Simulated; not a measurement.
# BePd: crystal structure

BePd (space group Pm3̄m, No. 221), a = 2.805 Å. The picture shows the structure after relaxing cell and atoms with r²SCAN with rVV10 dispersion.

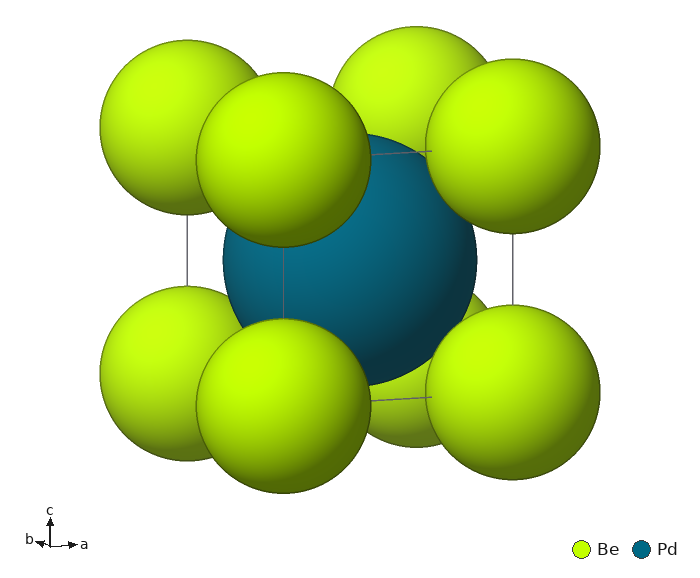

Balls are drawn so that nearest neighbours touch.

Around each Be lie eight Pd, at the corners of a regular cube, 2.43 Å away. Around each Pd lie eight Be and six Pd, eight at 2.43 Å and six at 2.81 Å.

With 1 formula unit in a cell of 22.1 Å³ the density is 8.68 g/cm³.

The run (cell relaxation, r2SCAN+rVV10, BePd, 2 atoms, k-mesh 12×12×12, cutoff 500 eV) took 5 s on 4 threads of Arm Neoverse V2, shared host.
